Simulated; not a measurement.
## Single-point calculation, with input and output: CH₃BCl (charge −1)

CH₃BCl, charge −1, computed with RKS PBE-D4/def2-TZVPPD.

The geometry comes from this level: PBE0-D4/def2-TZVPD.

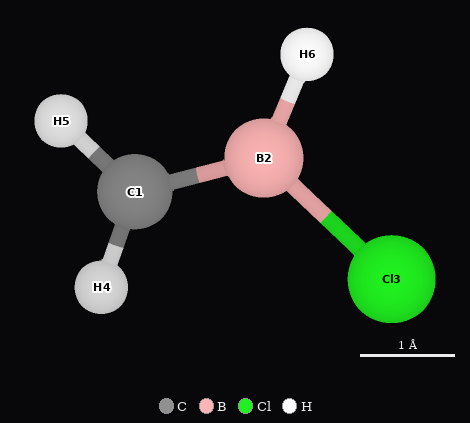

*The input geometry (ball-and-stick view, seen on its broad side; atoms are numbered from 1 in the order of the input).*

### Input
```yaml
crystal:
  periodic: [false, false, false]
  atoms:
    - {symbol: C, position_ang: [-0.466104, 0.075314, -0.663708]}
    - {symbol: B, position_ang: [0.491134, -0.088849, 0.393148]}
    - {symbol: Cl, position_ang: [0.003413, 0.067298, 2.200858]}
    - {symbol: H, position_ang: [-1.521935, 0.297194, -0.509921]}
    - {symbol: H, position_ang: [-0.176445, -0.016618, -1.711290]}
    - {symbol: H, position_ang: [1.669937, -0.334338, 0.290912]}
basis:
  gaussian: {orbitals: "def2-TZVPPD.json"}
total_charge: -1
hamiltonian: {xc: pbe, dispersion: d4}
```

Run on 2 threads of AMD EPYC, 31 GiB of memory available, shared host.

Run as:
```bash
dft run in.yaml --threads 2 --pin off --events-out ev --progress --plain --max-ram 4352MiB
```

### Log
```
Functional definition: PBE
  name "PBE"
  cite "Perdew, Burke & Ernzerhof, Phys. Rev. Lett. 77, 3865 (1996) doi:10.1103/PhysRevLett.77.3865"
  parent pbe
  parameter kappa = 0.804
  parameter beta = 0.06672455060314922
  exchange = pbe_x(kappa = kappa, mu = beta*pi^2/3)
  correlation = pbe_c(beta = beta)
840 factors; their error is unknown
mean field evaluation 1: about -14270.7697 eV, gradient 5.8e1 eV
mean field evaluation 2: about -14209.4283 eV, gradient 1.3e2 eV
mean field evaluation 4: about -14278.7583 eV, gradient 1.8e1 eV
mean field evaluation 8: about -14279.6571 eV, gradient 2.2e-1 eV
mean field evaluation 16: about -14279.6393 eV, gradient 2.6e-4 eV
mean field -14279.63934932 eV, -524.7670670004 hartree, gradient 7.8e-5 eV, S^2 0.000000; 0 other end points of the search recorded, 0 dependent functions left out
reference -14279.63939992 eV, -524.7670688599 hartree; 16, 16 occupied and 160, 160 virtual orbitals, 840 factors
Total energy: -14279.75104707 eV, -524.7711718169 hartree
```

### Summary

- outcome: converged
- total energy: −14279.7510 eV
- mean-field energy: −14279.6394 eV
- dispersion energy: −0.1116 eV
- SCF solution under orbital rotations: stable
- wall time: 0.85 s (CPU time 1.5 s)
- peak memory: 0.18 GiB
